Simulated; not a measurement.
# Al_Sr in SrO (Fm-3m), charge −1, part 2 of 2

One charge state (−1) of a substitutional impurity in SrO (Fm-3m), run in a cell of 54 host atoms with 1 Sr taken out and 1 Al put in.

Plane-wave PAW DFT, r2SCAN; relaxation and single points of a defect supercell at fixed charge in a uniform background.

So far: The starting structure; Relaxation, r2SCAN.

## 3. Single point

Level of this step: plane-wave PAW DFT, r2SCAN; single point of a charged defect supercell on the structure relaxed with r2SCAN; PAW set soft_1.

The relaxed structure is kept and the sampling changed to a 2×2×2 shifted mesh. This run also reports how far each state near the gap is spread.

The sampling is now a 2×2×2 shifted mesh.

The input, qm1.point/input.yaml:

```yaml
crystal:
  checkpoint: "../qm1.relax.run"
  host: checkpoint
total_charge: -1
basis:
  ecutwfc: 500
  xc_grid: 2
hamiltonian:
  xc: r2scan
  pseudopotentials: { kind: paw, paw: { folder: soft_1 } }
kpoints:
  mp_grid: { grid: [2, 2, 2], shift: [0.5, 0.5, 0.5] }
scf:
  occupations: { method: fermi_dirac, width: 0.01 }
  max_iter: 60
output:
  forces: true
  eigenvalues: true
  charged_corrections:
    epsilon: 3.86
    static_epsilon: 21.43
    defect_position: [0.5, 0.5, 0.5]
  eigenstates: { localisation: true }
  populations: true
  band_densities: [{ bands: [v1, v1] }, { bands: [c1, c1] }]
  write_density: true
  write_potential: true
  volumetric_format: npy
checkpoint:
  read: "../qm1.relax.run"
  write: "../qm1.point.run"
  compress: false
  write_wavefunctions: false
  write_every: 100000
```

The run is started by

```bash
$ dft run input.yaml --threads 4 --pin off --max-ram 15073MiB --backend cpu --events-out ev --progress --plain --runs-dir out
```

Numbers of over 12 decimals in the logs are rounded to 6 here.

What it wrote:

```text
[...]
crystal.checkpoint: the structure is that of <dir>, a `relax` run, at its step 12: its result, under r2scan at a charge of -1 e; 54 atoms read, 0 with a starting moment; crystal.structure_sha256 for this input is
[...]
Crystal: 54 atoms, lattice volume = 927.516 Å³
Basis set: ecut = 500 eV, 23505 PW (Γ), exchange–correlation on 160×160×160 points (8 copies of the dense FFT grid, shifted against one another)
Bands: 267, of which v1, the nominal top of the filled ones, is band 213 counted from 1 (212 counted from 0)
Symmetry: 1 space group operations
[...]
k-points: 4 of 8 (time reversal used)
[...]
Stability of the state it starts from, as read at its close in the unpolarized treatment: not read negative (Ritz values of 1 − χ₀K, real part plus size of imaginary part, from 1.0 to 1.4, by its mixing steps under no symmetry)
[...]
SCF iter   7: F=-108402.089834 eV  HF=-108402.089834 eV  |F-HF|=7.25e-9  |Δ(HF+E_count)|=   4.96e-8  Δρ=1.81e-6  dr2=2.84e-8  dr2_τ=1.84e-9  ethr=2.35e-11  ⟨swp⟩=21.5  Hψ=10092  notcnv=0
SCF 1 converged in 7 iterations: F = -108402.089834 eV  dr2 = 2.84e-8
[...]
SCF converged after 7 iterations
Free energy (F): -108402.089834 eV
[...]
Internal energy: -108402.089834 eV  (E = F + TS)
E sigma→0 (E₀):  -108402.089834 eV
Fermi energy:    10.868000 eV
[...]
--- Forces (eV/Å), atoms counted from 1 ---
  atom   1  Sr     0.00129217     0.00173809     0.00490428
  atom   2  O     -0.00111342     0.00001689     0.00199312
  [... 6 atoms left out ...]
  atom   9  Sr     0.00386266     0.02052260     0.01355741
  [... 1 atom left out ...]
  atom  11  Sr    -0.00905675     0.00017556     0.01297958
  [... 11 atoms left out ...]
  atom  23  Sr    -0.00016601    -0.01610289     0.01010823
  [... 3 atoms left out ...]
  atom  27  Al     0.07025515     0.00152048    -0.07043195
  [... 2 atoms left out ...]
  atom  30  O     -0.02934051    -0.00814161    -0.07452833
  [... 3 atoms left out ...]
  atom  34  O     -0.02009119    -0.06920271     0.00938315
  [... 1 atom left out ...]
  atom  36  O      0.07531498     0.00924683     0.02729756
  [... 9 atoms left out ...]
  atom  46  O     -0.09232340    -0.00464413     0.00920854
  [... 1 atom left out ...]
  atom  48  O     -0.01015793     0.07077283     0.01847613
  [... 3 atoms left out ...]
  atom  52  O     -0.01128205     0.00538404     0.08995542
  [... 2 atoms left out ...]
  max |Σ_I F_I| component: 5.16e-3 eV/Å
--- Charged-cell corrections in eV (Makov–Payne, q = -1.000 e, ε = 3.860 of the electrons, 21.430 with the ions) ---
[...]
E_corr1          = +0.552417  (monopole, q²α_M/2εL)
  F Makov-Payne    = n/a  (the rows are of the electrons' constant alone; dft place-levels tells what screens the charge)
[...]
--- Band table (eV) ---
[...]
[... further k-points left out ...]
--- Löwdin populations: 54 sites ---
  site symbol       q [e]
     0     Sr      8.3339
     1      O      7.3886
  [... 6 atoms left out ...]
     8     Sr      8.3394
  [... 1 atom left out ...]
    10     Sr      8.3419
  [... 11 atoms left out ...]
    22     Sr      8.3393
  [... 3 atoms left out ...]
    26     Al      2.8871
  [... 2 atoms left out ...]
    29      O      7.3746
  [... 3 atoms left out ...]
    33      O      7.3257
  [... 1 atom left out ...]
    35      O      7.3744
  [... 9 atoms left out ...]
    45      O      7.1665
  [... 1 atom left out ...]
    47      O      7.3261
  [... 3 atoms left out ...]
    51      O      7.1665
  [... 2 atoms left out ...]
  spilling = 0.018153 (of n_electrons = 426.000000)
--- Band densities, each state counted as filled ---
  window                                       electrons  max residual (eV)  cut levels
  bands: [v1, v1]                               2.000000             3.5e-9           0
  bands: [c1, c1]                               2.000000             3.2e-4           0
```

Elapsed: 2.3 min, on 4 threads of Arm Neoverse V1, shared host; peak memory 5.6 GiB; 8.8 min of CPU time.

The column dr2 measures how far the density is from self-consistency, as an energy; F and HF (Harris–Foulkes) agree once it is small.

Under r2SCAN at a 2×2×2 shifted mesh the largest force component on this structure is 0.09 eV/Å.

States next to the filling edge at the first k-point, on the run's own zero (eigenstates.tsv). The participation number counts the atoms that a state is spread over, of 54; bands count from 0.

```tsv
spin	band	energy (eV)	occupation	participation	largest share on	share
both	207	7.161	2.00	16.5	O36	0.14
both	208	7.197	2.00	16.2	O36	0.11
both	209	7.201	2.00	15.2	O48	0.14
both	210	7.357	2.00	9.1	O30	0.19
both	211	7.379	2.00	5.4	O36	0.30
both	212	10.243	2.00	4.8	Al27	0.42
both	213	11.629	0.00	46.9	Sr1	0.03
both	214	11.677	0.00	47.4	Sr47	0.03
both	215	11.681	0.00	47.4	Sr3	0.03
both	216	12.104	0.00	42.6	Sr37	0.05
both	217	12.144	0.00	44.6	Sr37	0.05
```

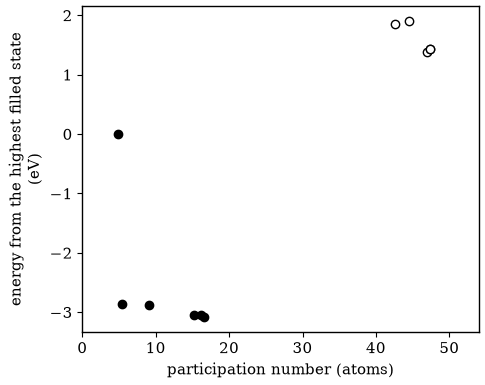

States next to the filling edge at the first k-point: energy against spread. Filled marks are occupied, open marks empty.

Under r2SCAN at the first k-point of a 2×2×2 shifted mesh, the highest filled state is spread over 5 of 54 atoms, and the lowest empty one, 1.39 eV above it, is spread over 47 of 54 atoms.

Valence electrons by atom (Löwdin), nearest atoms first, with the excess over far atoms of the same element, which can also hold differences between inequivalent host sites (the log counts sites from 0):

```tsv
atom	distance from the centre (Å)	electrons	excess
Al27	0.54	2.887	-
O46	2.26	7.166	-0.211
O52	2.27	7.166	-0.211
O34	2.84	7.326	-0.052
O48	2.84	7.326	-0.052
O30	2.95	7.375	-0.003
O36	2.96	7.374	-0.003
Sr11	3.44	8.342	0.009
```

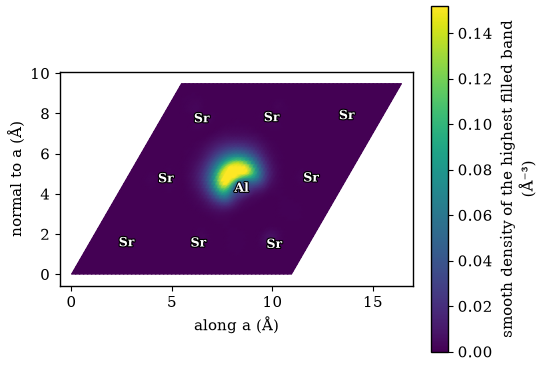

Smooth density of the highest filled band in the ac plane at fractional y = 0.500, through the centre, with atoms of Sr and Al within 0.45 Å of it.

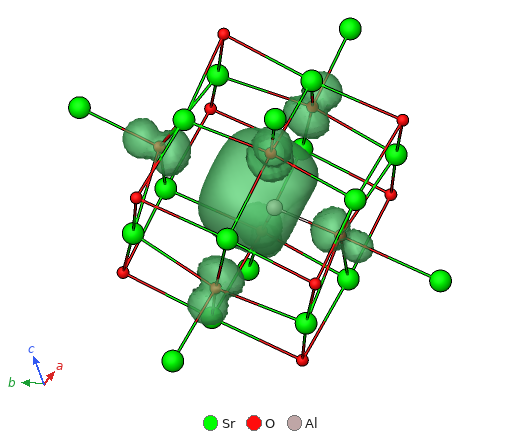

Surface of smooth density of the highest filled band = 0.02 Å⁻³, which holds about 70 % of the integral of its size. Atoms within 5.5 Å of the centre are drawn.

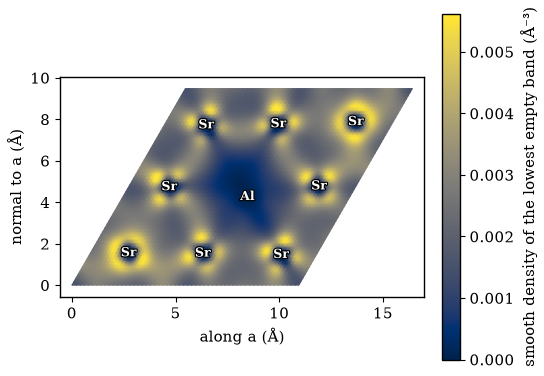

Smooth density of the lowest empty band in the ac plane at fractional y = 0.500, through the centre, with atoms of Sr and Al within 0.45 Å of it.

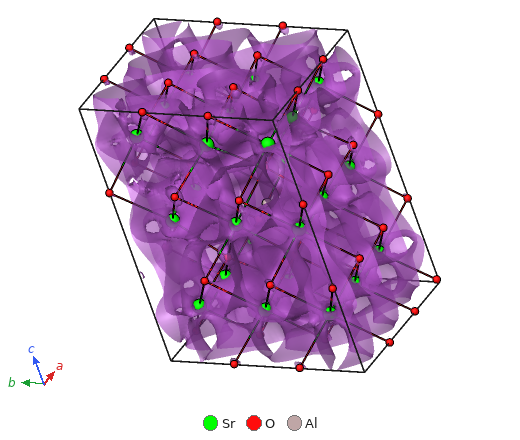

Surface of smooth density of the lowest empty band = 0.0022 Å⁻³, which holds about 70 % of the integral of its size.

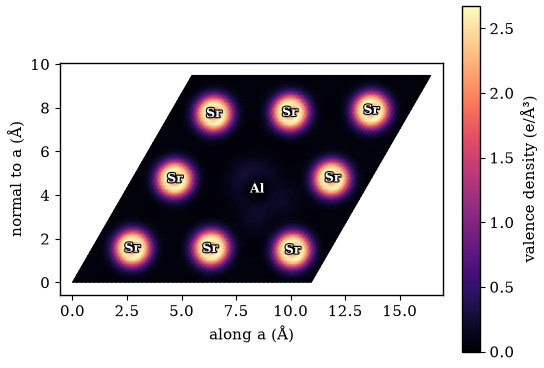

Valence density in the ac plane at fractional y = 0.500, through the centre, with atoms of Sr and Al within 0.45 Å of it. It is the smooth field of the valence electrons, not physical close to the nuclei.

From the caveats of place-levels on the r2SCAN run of this state at a 2×2×2 shifted mesh, each cut to its opening words:

- charge −1: its alignment with the host at atomic sites is doubtful: the cell is too small to show whether the defect's potential has decayed: take a larger one
- charge −1: the far atoms show a dipole or second moment of the defect's charge, for which the correction takes or leaves out 0.201 eV: further moments aren't read, and [...]

## 4. Results

| Quantity | Value |
| --- | --- |
| charge | −1 |
| total moment | none, the run has no spin polarisation |
| energy gained in the first finished relaxation of this state as set up | 1.59 eV, from the randomly displaced start |
| largest displacement from the ideal sites | 0.53 Å |
| neighbours of Al27 | O 1.89, O 1.89, O 2.88, O 2.88, Sr 3.24, O 3.35, O 3.36 Å |
| move of Al27 off its site | 0.53 Å |
| highest filled state at the first k-point | spread over 5 of 54 atoms |
| lowest empty state at the first k-point | 1.39 eV above it, spread over 47 of 54 atoms |

At charge −1 the cell relaxes by 1.59 eV from its start (a figure that depends in part on that start) in its first finished relaxation; after the last one (r2SCAN) atoms stand up to 0.53 Å from the ideal sites; at the first k-point the highest filled state is spread over 5 of 54 atoms and the lowest empty one lies 1.39 eV above it. place-levels (r2SCAN) holds charge −1 at 0 μB, and puts (0/−1) at 4.08 eV above the valence top, with a gap of 3.80 eV. The energy fell by 1.591 eV from the randomly displaced start; against the sites as typed, Al27 ends farthest off, by 0.53 Å, once the mean shift is taken out. Against a neutral run at the same places, place-levels reads the difference in charge as narrow (1.22 Å where it is widest against the cell, wide from 1.55 Å); the carrier so read can be that of either run. What this leaves open: r2SCAN makes the gap too small and tends to spread out bound carriers.

[Logs are printed without paths, hosts, clocks, repeated set-up lines and the standing remarks that a program may print on its own settings, such as how far it seeks lower states.]

[Hosts, paths, dates, database ids (printed as entryN), source tags and the programs' standing remarks are cut or masked in the printed files.]

[A defect's name tells the site on which it was built; relaxed atoms can leave that site.]

[For some hosts the program warned that the k-mesh of the response run may be too coarse for force constants and the static dielectric constant; such warnings are not shown here.]
